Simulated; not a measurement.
**Run report: MgTl, single-point calculation**

System: MgTl (Pm-3m, 2 atoms in the cell).
Method: DFT PBE, spin-orbit coupling, plane waves, PAW.

The structure derives from an entry of the Crystallography Open Database. It belongs to a series of runs on one base structure; here: bulk with spin-orbit coupling. Figures and captions count atoms from 1; the log counts them from 0 in places.

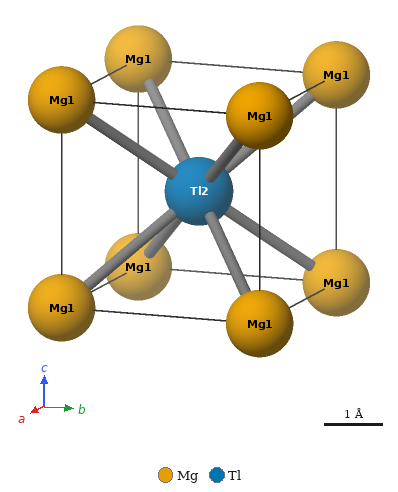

**Figure 1.** The structure as given in the input (ball-and-stick view of the cell of the calculation, seen slightly off an axis; atoms are numbered from 1 in the order of the input).

## Key numbers

```csv
quantity,value
outcome,converged
space group (tolerance 0.01 Å),Pm-3m (221)
electrons treated,23
free energy,−13403.9409 eV
Fermi energy,8.708 eV
gap on the k-point mesh,none (metallic)
net moment of the cell,0.00 μB
integrated absolute moment,0.00 μB
pressure,−0.86 GPa
largest force (length of the vector),under 0.001 eV/Å
hardware,"2 threads of Arm Neoverse V1, 24 GiB of memory available, shared host"
wall time,3.8 s (CPU time 7.4 s)
peak memory,0.42 GiB
```

## Input
```yaml
crystal:
  lattice:
    - [3.6936144371, 0.0, 0.0]
    - [0.0, 3.6936144371, 0.0]
    - [0.0, 0.0, 3.6936144371]
  atoms:
    - { symbol: Mg, position: [0.0, 0.0, 0.0] }
    - { symbol: Tl, position: [0.5, 0.5, 0.5] }
basis:
  ecutwfc: 420
kpoints:
  mp_grid: { grid: [9, 9, 9] }
hamiltonian:
  xc: pbe
scf:
  occupations: { method: gaussian, width: 0.1 }
output:
  forces: true
  stress: true
  eigenvalues: true
magnetization:
  noncollinear: true
  spin_orbit: true
```

Launched with:
```bash
dft run input.yaml --threads 2 --pin off --max-ram 5632MiB --backend cpu --events-out ev --progress --plain --runs-dir out
```

## The program's output
```
Engine: dft, aarch64-unknown-linux-gnu
Pseudopotentials: kind: paw_fr
Pseudopotential: Mg, paw_fr, valence charge 10, recommended cutoff 420 eV (normal), Mg.paw#standard-fr
Pseudopotential: Tl, paw_fr, valence charge 13, recommended cutoff 420 eV (normal), Tl.paw#standard-fr
Functional definition: PBE
  parameter kappa = 0.804
  parameter beta = 0.06672455060314922
  exchange = pbe_x(kappa = kappa, mu = beta*pi^2/3)
  correlation = pbe_c(beta = beta)
non-collinear run that drives no moment, with spin-orbit: no starting moment large enough to seed its density (crystal.atoms[].spin), no starting occupations that ask for one, no magnetisation constraint and no magnetic field, so the semilocal B_xc is pinned to zero
Crystal: 2 atoms, lattice volume = 50.391 Å³
Basis set: ecut = 420 eV, 1021 PW (Γ), exchange–correlation on 50×50×50 points (8 copies of the dense FFT grid, shifted against one another)
Bands: 32, of which v1, the nominal top of the filled ones, is band 23 counted from 1 (22 counted from 0)
Symmetry: 48 space group operations + 48 with time reversal
Magnetic group: BNS 221.93 (UNI 1595), of the structure as read, at distance tolerance 3.7e-5 Å
k-points: 35 of 729
Projection manifold: j_resolved (fully-relativistic pseudo-atomic orbitals)
Non-local potential: Mg, projectors of the file, l = 0: 3, l = 1: 4, l = 2: 2
Non-local potential: Tl, projectors of the file, l = 0: 2, l = 1: 4, l = 2: 4, l = 3: 2
PAW form: soft (Blöchl's): semilocal exchange-correlation on the pseudo side does not see the compensation charge
PAW one-centre angular grid: Mg, 110 points (default); XC on 96 Gauss nodes
PAW one-centre angular grid: Tl, 590 points (default); XC on 64 Gauss nodes
Initial density: superposition of atomic densities (chi_scale 0.1, normalization cell, long waves kept (reshape's long-wave potential 0.00 eV rms))
Initial wavefunctions: pseudopotential atomic-orbital guess
Functional: x = pbe(κ = 0.804, μ = 0.2195149727645171), c = pbe(β = 0.06672455060314922)
SCF iter   1: F=—  HF=-13404.002938 eV  |F-HF|=—  |Δ(HF+E_count)|=         —  Δρ=2.18e-2  dr2=2.63e-1  dr2_m=0.00e0 (ungated)  ethr=3.10e-3  |M|=0.00e0 ∫|m|=0.00e0 μB  |m|>n=0.0e0 m-floor=0.0e0 τ_xc=0.0e0  β_m=0.30  ⟨swp⟩=11.3  Hψ=3326  notcnv=0  defer=8
preconditioner: auto → none  [insulator: Δε(μ)=0.111 eV  Ē_g=12.863 eV  σ=0.100 eV  W_gap=0.55  n_scr=6 (ndim 8)  ℏωp=20.3 eV  f_vac=0.000  D(μ)=1.18/eV (n_scr^D=6)  ε∞_Penn≈3.5]
SCF iter   2: F=—  HF=-13403.943076 eV  |F-HF|=—  |Δ(HF+E_count)|=   5.99e-2  Δρ=1.19e-2  dr2=6.76e-2  dr2_m=0.00e0 (ungated)  ethr=1.14e-3  |M|=0.00e0 ∫|m|=0.00e0 μB  |m|>n=0.0e0 m-floor=0.0e0 τ_xc=0.0e0  β_m=0.44  ⟨swp⟩=3.0  Hψ=997  notcnv=0  defer=120
SCF iter   3: F=—  HF=-13403.939405 eV  |F-HF|=—  |Δ(HF+E_count)|=   3.67e-3  Δρ=4.25e-3  dr2=6.23e-3  dr2_m=0.00e0 (ungated)  ethr=2.94e-4  |M|=0.00e0 ∫|m|=0.00e0 μB  |m|>n=0.0e0 m-floor=0.0e0 τ_xc=0.0e0  β_m=0.59  ⟨swp⟩=2.0  Hψ=858  notcnv=0  defer=120
SCF iter   4: F=—  HF=-13403.940884 eV  |F-HF|=—  |Δ(HF+E_count)|=   1.48e-3  Δρ=3.79e-4  dr2=3.77e-5  dr2_m=0.00e0 (ungated)  ethr=2.71e-5  |M|=0.00e0 ∫|m|=0.00e0 μB  |m|>n=0.0e0 m-floor=0.0e0 τ_xc=0.0e0  β_m=0.71  ⟨swp⟩=1.0  Hψ=584  notcnv=0  defer=120
SCF iter   5: F=—  HF=-13403.940900 eV  |F-HF|=—  |Δ(HF+E_count)|=   1.61e-5  Δρ=4.12e-5  dr2=6.13e-7  dr2_m=0.00e0 (ungated)  ethr=1.64e-7  |M|=0.00e0 ∫|m|=0.00e0 μB  |m|>n=0.0e0 m-floor=0.0e0 τ_xc=0.0e0  β_m=0.75  ⟨swp⟩=2.2  Hψ=746  notcnv=0  defer=120
SCF iter   6: F=-13403.940900 eV  HF=-13403.940900 eV  |F-HF|=1.62e-8  |Δ(HF+E_count)|=   7.03e-8  Δρ=1.01e-5  dr2=2.09e-8  dr2_m=0.00e0 (ungated)  ethr=4.35e-10  |M|=0.00e0 ∫|m|=0.00e0 μB  |m|>n=0.0e0 m-floor=0.0e0 τ_xc=0.0e0  ⟨swp⟩=9.0  Hψ=2662  notcnv=0
SCF 1 converged in 6 iterations: F = -13403.940900 eV  dr2 = 2.09e-8
  greatest PAW one-centre occupation: 1.000 electrons in one spin orbital (limit 2), on the Mg atom at site 0 (counted from 0), in its partial waves of l = 0
```

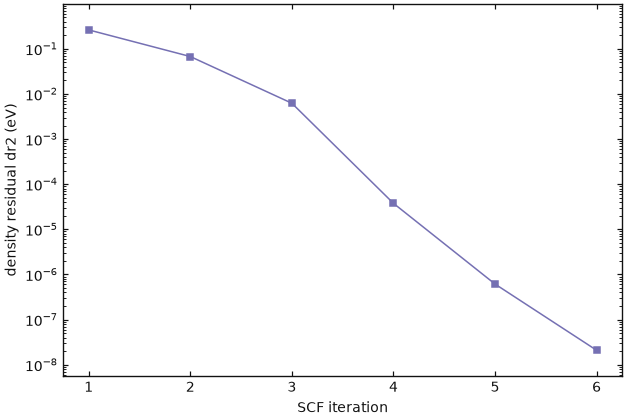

**Figure 2.** Convergence of the self-consistent field: density residual dr2 against the SCF iteration. The residual falls at every step.

```
SCF converged after 6 iterations
Magnetization: |M| = 0.0000 μB,  M = (+0.0000, +0.0000, +0.0000) μB
Absolute magnetization: 0.0000 μB (∫|m|)
  site 0: m = (+0.0000, +0.0000, +0.0000) μB, |m| = 0.0000 μB  (R = 1.32 Å)
  site 1: m = (+0.0000, +0.0000, +0.0000) μB, |m| = 0.0000 μB  (R = 1.32 Å)
Free energy (F): -13403.940900 eV
Harris-Foulkes:  -13403.940900 eV  (|F-HF|=1.62e-8)
Internal energy: -13403.935002 eV  (E = F + TS)
E sigma→0 (E₀):  -13403.937951 eV
Entropy (-TS):   -0.005898 eV (-2.949 meV/atom)
Fermi energy:    8.708085 eV
--- Per-component energies (eV) ---
  E_band       = -348.022785
  E_kinetic    = 409.432087
  E_local      = -2467.742897  (includes V_loc(G=0)·N_el)
  E_nonlocal   = 411.421660
  E_hartree    = 890.407582
  E_xc         = -259.151526
  E_vxc        = -179.272686  (∫ρ·V_xc dr)
  E_paw        = -10494.133029  (= ΣΔE_a)
  E_vpaw       = -302.674288  (= ΣTr[D̂ρ^β])
  E_aug_tail   = 0.000034  (compensation charges beyond the density's cutoff)
  E_ewald      = -1894.168913
  E_smearing   = -0.005898  (= −TS)
  E_closure    = 0.000000  (closes the sum)
  Σ components = -13403.940900   (vs F -13403.940900, Δ=0.00e0)
--- Forces (eV/Å), atoms counted from 1 ---
  atom   1  Mg     0.00000000    -0.00000000    -0.00000000
  atom   2  Tl     0.00000000    -0.00000000     0.00000000
  max |Σ_I F_I| component: 2.04e-29 eV/Å
--- Stress (GPa, compression-positive) ---
       -0.859839      -0.000000       0.000000
       -0.000000      -0.859839       0.000000
        0.000000       0.000000      -0.859839
  P = ⅓ Tr σ = -0.8598 GPa (-8.598 kbar)
--- Band table (eV; the first three rows and the last of 35) ---
  k-point 0: bands = ["-68.0791", "-68.0791", "-35.0250", "-35.0250", "-34.7366", "-34.7366", "-34.7366", "-34.7366", "-4.0250", "-4.0250", "-4.0250", "-4.0250", "-1.9104", "-1.9104", "-1.9104", "-1.9104", "-1.7067", "-1.7067", "-0.5323", "-0.5323", "10.2324", "10.2324", "11.4134", "11.4134", "11.4134", "11.4134", "11.7569", "11.7569", "13.9067", "13.9067", "13.9067", "13.9067"]
  k-point 1: bands = ["-68.0790", "-68.0790", "-35.0251", "-35.0251", "-34.7368", "-34.7368", "-34.7366", "-34.7366", "-4.0253", "-4.0253", "-4.0184", "-4.0184", "-1.9101", "-1.9101", "-1.8993", "-1.8993", "-1.7164", "-1.7164", "-0.3941", "-0.3941", "9.2345", "9.2345", "10.8428", "10.8428", "11.5748", "11.5748", "12.5036", "12.5036", "13.9742", "13.9742", "15.1966", "15.1966"]
  k-point 2: bands = ["-68.0790", "-68.0790", "-35.0253", "-35.0253", "-34.7374", "-34.7374", "-34.7365", "-34.7365", "-4.0261", "-4.0261", "-4.0039", "-4.0039", "-1.9109", "-1.9109", "-1.8733", "-1.8733", "-1.7392", "-1.7392", "0.0226", "0.0226", "7.2910", "7.2910", "11.1937", "11.1937", "12.0438", "12.0438", "12.9614", "12.9614", "14.1670", "14.1670", "17.6682", "17.6682"]
  k-point 34: bands = ["-68.0788", "-68.0788", "-35.0272", "-35.0272", "-34.7389", "-34.7389", "-34.7389", "-34.7389", "-3.9986", "-3.9986", "-3.9984", "-3.9984", "-2.0114", "-2.0114", "-1.7056", "-1.7056", "-1.7018", "-1.7018", "4.7221", "4.7221", "7.6396", "7.6396", "8.6379", "8.6379", "8.8072", "8.8072", "10.3388", "10.3388", "10.9831", "10.9831", "11.0086", "11.0086"]
```

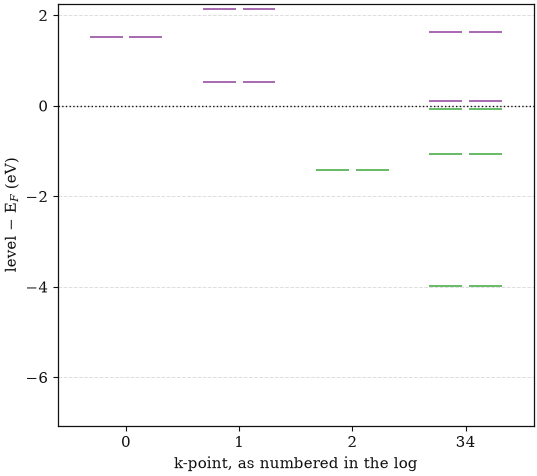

**Figure 3.** Kohn–Sham levels near the Fermi level (dotted) at the few k-points that the log prints; levels within 0.02 eV of each other stand side by side. The system is metallic on the full mesh.
